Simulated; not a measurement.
**FeSi$_{53}$B (cell charge +1, with a compensating background) (cell with a defect): density, localisation and related maps**

FeSi$_{53}$B (cell charge +1, with a compensating background) (cell with a defect), 55 atoms, a = 11.60 Å, b = 11.60 Å, c = 11.60 Å, α = 60.00°, β = 60.00°, γ = 60.00°.

Computed without spin polarisation.

Level of theory: DFT PBE, scalar-relativistic, plane waves, PAW.

The density is the valence pseudo-density of a PAW calculation; it isn't the true density close to the nuclei.

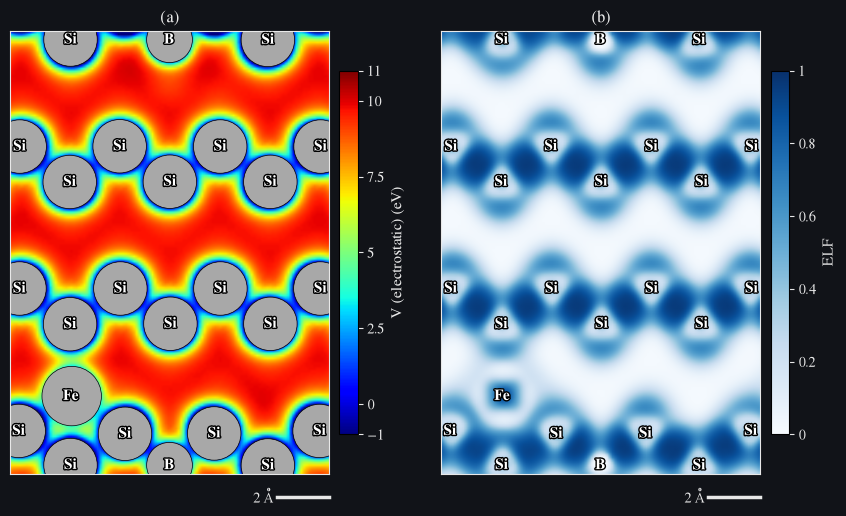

Figure 1. (a) electrostatic potential energy of an electron; (b) ELF on the (11̄0) plane of the calculation cell. Grey discs cover the atomic cores in the potential map.

Question: Read the bonding off the picture.

Answer: The plane passes through B, Si and Fe nuclei.
Si–B (2.10 Å): the ELF peaks at about 0.95 between the atoms.
Si–Si (2.36 Å): the ELF peaks at about 0.95 between the atoms: localised, covalent bonding.
Fe–Si (2.45 Å): the ELF peaks at about 0.60 in the valence shell of Si, 0.9 Å from its nucleus, and is about 0.40 at the midpoint.
Si–Si (2.41 Å): the ELF peaks at about 0.95 between the atoms, as expected for a shared electron pair.
Fe–Si (2.52 Å): the ELF peaks at about 0.55 in the valence shell of Si, 0.9 Å from its nucleus, and is about 0.40 at the midpoint.
The features right at Fe lie inside the PAW spheres, where the map follows smoothed inner orbitals and isn't to be read closely.
Outside the cores the potential energy rises away from the atoms and is highest about 1.9 Å from the nearest atoms; its zero is arbitrary.

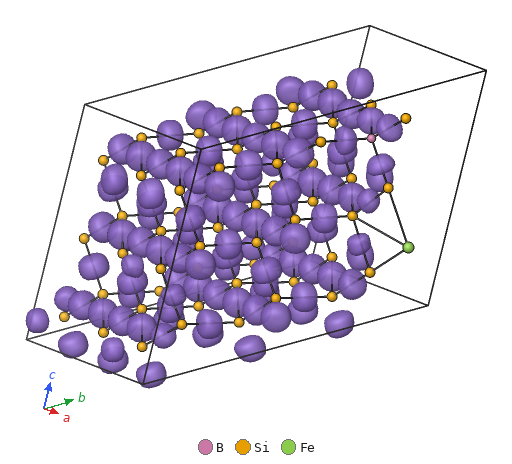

Figure 2. Isosurface of the ELF at 0.85 (purple), seen slightly off an axis. Core shells and regions of very low density are left out. Sticks mark near contacts.

Question: What do the ELF domains correspond to?

Answer: At this value the surface marks out four regions between bonded B–Si atoms (shared pairs) and 104 regions between bonded Si–Si atoms (shared pairs), counted in one cell of 55 atoms. Regions shared between cells count once.

Run time: a run of the PBE relaxation behind this (55 atoms in its input) took 6.2 min on 4 threads of Intel Xeon Platinum 8259CL (Skylake/Cascade Lake), with a peak memory of 4.9 GiB. The command was `dft run input.yaml --threads 4 --pin off --max-ram 10240MiB --backend cpu --events-out ev --progress --plain --runs-dir out`. The host was shared, and the program was a development build.
